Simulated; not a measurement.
## Single-point calculation, with input and output: BaPb

BaPb (4 atoms in the cell), computed with DFT LDA, scalar-relativistic, plane waves, PAW, no spin polarisation.

The structure derives from a Materials Project entry. Figures and captions count atoms from 1; the log counts them from 0 in places.

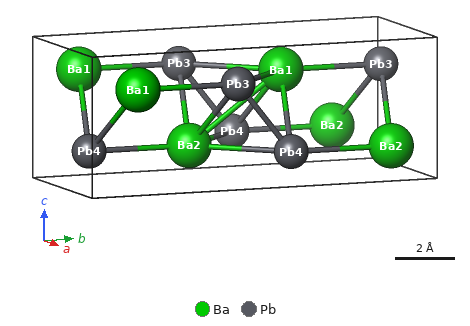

*The structure (ball-and-stick view of the cell 2 times as large as that of the calculation, set on its symmetry axes, seen slightly off an axis; atoms are numbered from 1 in the order of the input).*

Near neighbours in the crystal (not all of them lie inside the picture): Ba has 2 Ba at 4.19 Å and 7 Pb at 3.71 to 3.80 Å; Pb has 7 Ba at 3.71 to 3.80 Å and 2 Pb at 3.14 Å.

**Summary**

| quantity | value |
| --- | --- |
| outcome | converged |
| space group (tolerance 0.01 Å) | Cmcm (63) |
| electrons treated | 48 |
| free energy | −34766.4047 eV |
| Fermi energy | 8.015 eV |
| gap on the k-point mesh | none (metallic) |
| pressure | −2.46 GPa |
| largest force (length of the vector) | 0.081 eV/Å |
| hardware | 1 thread of Arm Neoverse N1, 98 GiB of memory available, shared host |
| wall time | 92 s |
| peak memory | 0.61 GiB |

**Remarks**

Spin–orbit coupling is left out, which matters for Pb.

**The input**
```yaml
crystal:
  lattice:
    - [0.0, 0.0, 4.89468292]
    - [-5.3879671902, 0.0, 0.0]
    - [2.6939835951, -6.3941090048, 0.0]
  atoms:
    - { symbol: Ba, position: [0.75, 0.86697272, 0.73394544] }
    - { symbol: Ba, position: [0.25, 0.13302728, 0.26605456] }
    - { symbol: Pb, position: [0.75, 0.57702926, 0.15405852] }
    - { symbol: Pb, position: [0.25, 0.42297074, 0.84594148] }
basis:
  ecutwfc: 420
  fft_grid_basis: typed
kpoints:
  mp_grid: { grid: [8, 8, 8] }
hamiltonian:
  xc: lda
  pseudopotentials: { kind: paw }
scf:
  occupations: { method: gaussian, width: 0.05 }
output:
  forces: true
  stress: true
  eigenvalues: true
  bader: true
  write_density: true
  volumetric_format: npy
```

Command:
```bash
dft run input.yaml --threads 1 --pin off --max-ram 2560MiB --backend cpu --events-out ev --progress --plain --runs-dir out
```

**The program's output**
```
Engine: dft, aarch64-unknown-linux-gnu
Pseudopotentials: kind: paw
Pseudopotential: Ba, paw, valence charge 10, recommended cutoff 420 eV (normal), Ba.paw
Pseudopotential: Pb, paw, valence charge 14, recommended cutoff 420 eV (normal), Pb.paw
Functional definition: SPW92
  exchange = slater_x
  correlation = pw_c
Crystal: 4 atoms, lattice volume = 168.628 Å³
Basis set: ecut = 420 eV, 3269 PW (Γ)
Bands: 29, of which v1, the nominal top of the filled ones, is band 24 counted from 1 (23 counted from 0)
Symmetry: 8 space group operations
Space group: Cmcm (ITA 63), of the structure as read, at distance tolerance 5.5e-5 Å
k-points: 105 of 512
Non-local potential: Ba, projectors of the file, l = 0: 3, l = 1: 2, l = 2: 2, l = 3: 2
Non-local potential: Pb, projectors of the file, l = 0: 2, l = 1: 2, l = 2: 2, l = 3: 2
PAW form: soft (Blöchl's): semilocal exchange-correlation on the pseudo side does not see the compensation charge
PAW frozen core: Ba, regenerated for the run's functional, and the local potential with it (the file was generated under x = pbe(κ = 0.804, μ = 0.2195149727645171), c = pbe(β = 0.06672455060314922))
PAW frozen core: Pb, regenerated for the run's functional, and the local potential with it (the file was generated under x = pbe(κ = 0.804, μ = 0.2195149727645171), c = pbe(β = 0.06672455060314922))
PAW one-centre angular grid: Ba, 194 points (default); XC on 64 Gauss nodes
PAW one-centre angular grid: Pb, 590 points (default); XC on 64 Gauss nodes
Initial density: superposition of atomic densities (neutral atoms: chi_scale 0, normalization atom), corrected by the library's trained network
Initial wavefunctions: pseudopotential atomic-orbital guess
Functional: x = slater, c = lda
SCF iter   1: F=—  HF=-34766.411990 eV  |F-HF|=—  |Δ(HF+E_count)|=         —  Δρ=3.69e-3  dr2=1.88e-2  ethr=1.77e-3  ⟨swp⟩=9.8  Hψ=17992  notcnv=0
preconditioner: auto → Kerker (q_TF=auto, 2.213 Å⁻¹)  [metal: Δε(μ)=0.046 eV  Ē_g=13.625 eV  σ=0.050 eV  W_gap=0.41  n_scr=26 (ndim 8)  ℏωp=19.0 eV  f_vac=0.000  D(μ)=0.92/eV (n_scr^D=2)]
SCF iter   2: F=—  HF=-34766.406373 eV  |F-HF|=—  |Δ(HF+E_count)|=   5.62e-3  Δρ=1.96e-3  dr2=6.81e-3  ethr=3.93e-5  ⟨swp⟩=2.7  Hψ=6394  notcnv=0  defer=41
SCF iter   3: F=—  HF=-34766.404776 eV  |F-HF|=—  |Δ(HF+E_count)|=   1.60e-3  Δρ=3.60e-4  dr2=5.67e-4  ethr=1.42e-5  ⟨swp⟩=2.0  Hψ=5386  notcnv=0  defer=41
SCF iter   4: F=—  HF=-34766.404699 eV  |F-HF|=—  |Δ(HF+E_count)|=   7.76e-5  Δρ=1.86e-4  dr2=8.97e-5  ethr=1.18e-6  ⟨swp⟩=2.0  Hψ=5275  notcnv=0  defer=41
SCF iter   5: F=—  HF=-34766.404699 eV  |F-HF|=—  |Δ(HF+E_count)|=   1.17e-7  Δρ=4.46e-5  dr2=9.92e-6  ethr=1.87e-7  ⟨swp⟩=2.0  Hψ=5283  notcnv=0  defer=41
SCF iter   6: F=—  HF=-34766.404697 eV  |F-HF|=—  |Δ(HF+E_count)|=   1.63e-6  Δρ=1.26e-5  dr2=9.00e-7  ethr=2.07e-8  ⟨swp⟩=2.0  Hψ=3579  notcnv=0  defer=41
SCF iter   7: F=-34766.404697 eV  HF=-34766.404697 eV  |F-HF|=4.78e-8  |Δ(HF+E_count)|=   6.75e-8  Δρ=5.04e-6  dr2=9.33e-8  ethr=2.08e-10  ⟨swp⟩=8.5  Hψ=17085  notcnv=0
SCF 1 converged in 7 iterations: F = -34766.404697 eV  dr2 = 9.33e-8
  greatest PAW one-centre occupation: 0.977 electrons in one spin orbital (limit 2), on the Pb atom at site 3 (counted from 0), in its partial waves of l = 2
```

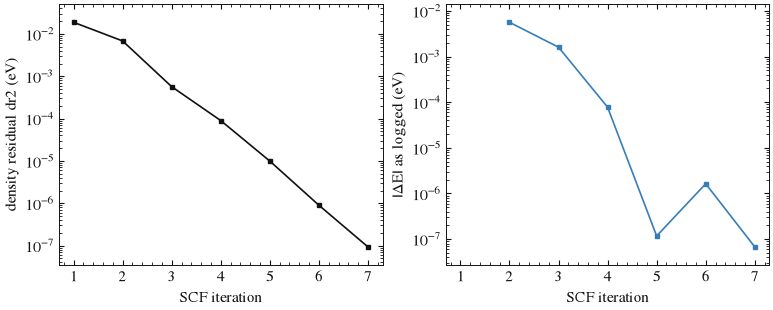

*Convergence of the self-consistent field: density residual dr2 and size of the energy change against the SCF iteration.*

The residual falls at every step.

```
SCF converged after 7 iterations
Free energy (F): -34766.404697 eV
Harris-Foulkes:  -34766.404697 eV  (|F-HF|=4.78e-8)
Internal energy: -34766.403488 eV  (E = F + TS)
E sigma→0 (E₀):  -34766.404093 eV
Entropy (-TS):   -0.001209 eV (-0.302 meV/atom)
Fermi energy:    8.015075 eV
--- Per-component energies (eV) ---
  E_band       = -266.433379
  E_kinetic    = 919.378921
  E_local      = -3424.763801  (includes V_loc(G=0)·N_el)
  E_nonlocal   = 826.789320
  E_hartree    = 1354.623256
  E_xc         = -770.109291
  E_vxc        = -536.666812  (∫ρ·V_xc dr)
  E_paw        = -30326.077795  (= ΣΔE_a)
  E_vpaw       = -760.401972  (= ΣTr[D̂ρ^β])
  E_aug_tail   = 0.000088  (compensation charges beyond the density's cutoff)
  E_ewald      = -3346.653792
  E_core_change = 0.409604  (= ΣΔE_core)
  E_smearing   = -0.001209  (= −TS)
  E_closure    = 0.000000  (closes the sum)
  Σ components = -34766.404697   (vs F -34766.404697, Δ=0.00e0)
--- Forces (eV/Å), atoms counted from 1 ---
  atom   1  Ba     0.00000000    -0.08079152     0.00000000
  atom   2  Ba     0.00000000     0.08079152     0.00000000
  atom   3  Pb     0.00000000     0.03974864     0.00000000
  atom   4  Pb     0.00000000    -0.03974864     0.00000000
  max |Σ_I F_I| component: 0.00e0 eV/Å
--- Stress (GPa, compression-positive) ---
       -2.508268       0.000000       0.000000
        0.000000      -2.225549       0.000000
        0.000000       0.000000      -2.649546
  P = ⅓ Tr σ = -2.4611 GPa (-24.611 kbar)
--- Band table (eV; the first three rows and the last of 105) ---
  k-point 0: bands = ["-20.5269", "-20.4821", "-8.7180", "-8.5916", "-8.4951", "-8.4904", "-8.4262", "-8.3685", "-8.3570", "-8.3496", "-8.2854", "-8.2653", "-5.8949", "-5.6813", "-5.6510", "-5.6480", "-5.5146", "-5.4942", "-1.5894", "0.9989", "6.5385", "6.8702", "7.1375", "7.8450", "8.6519", "9.1207", "9.2485", "9.5352", "10.5033"]
  k-point 1: bands = ["-20.5255", "-20.4836", "-8.7178", "-8.5933", "-8.4948", "-8.4904", "-8.4264", "-8.3672", "-8.3562", "-8.3495", "-8.2853", "-8.2658", "-5.8902", "-5.6818", "-5.6749", "-5.6187", "-5.5286", "-5.5004", "-1.5592", "0.9930", "6.5725", "6.9004", "7.1131", "7.8523", "8.7115", "8.9733", "9.0818", "9.5558", "10.5392"]
  k-point 2: bands = ["-20.5213", "-20.4876", "-8.7173", "-8.5971", "-8.4943", "-8.4906", "-8.4267", "-8.3644", "-8.3542", "-8.3494", "-8.2852", "-8.2669", "-5.8771", "-5.7103", "-5.6572", "-5.5938", "-5.5640", "-5.5176", "-1.4862", "0.9803", "6.6796", "6.9775", "7.0547", "7.7067", "8.6321", "8.8860", "9.0227", "9.6628", "10.3734"]
  k-point 104: bands = ["-20.4990", "-20.4990", "-8.6206", "-8.6206", "-8.4792", "-8.4792", "-8.4511", "-8.4511", "-8.3341", "-8.3341", "-8.2829", "-8.2829", "-5.8278", "-5.8278", "-5.7040", "-5.7040", "-5.5572", "-5.5572", "-0.2504", "-0.2504", "6.1527", "6.1527", "7.1508", "7.1508", "8.4759", "8.4759", "10.1804", "10.1804", "10.9315"]
--- Bader charges: 4 sites ---
  site symbol  charge [e]  shift [e]
     0     Ba      1.0518     0.0000
     1     Ba      1.0518     0.0000
     2     Pb     -1.0519     0.0000
     3     Pb     -1.0518     0.0000
  estimated error of the sums over rays = 4.0e-4 e
```

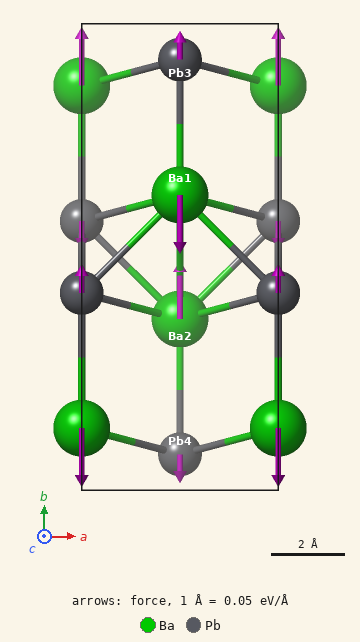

*Forces on the atoms as pink arrows (ball-and-stick view of the cell 2 times as large as that of the calculation, set on its symmetry axes, along the c axis; atoms are numbered from 1 in the order of the input).*

The largest act on Ba1, Ba2 (0.08 eV/Å); Pb3, Pb4 (0.04 eV/Å). The geometry is not a stationary point of this energy.

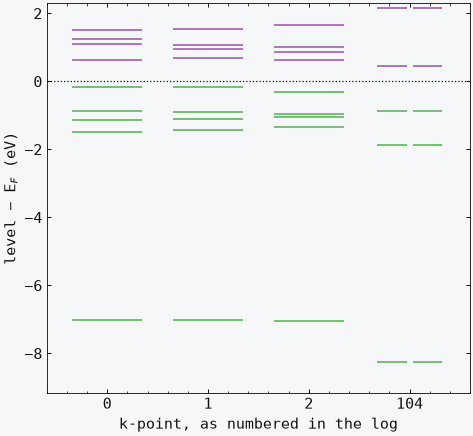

*Kohn–Sham levels near the Fermi level (dotted) at the few k-points that the log prints; levels within 0.02 eV of each other stand side by side.*

The system is metallic on the full mesh.
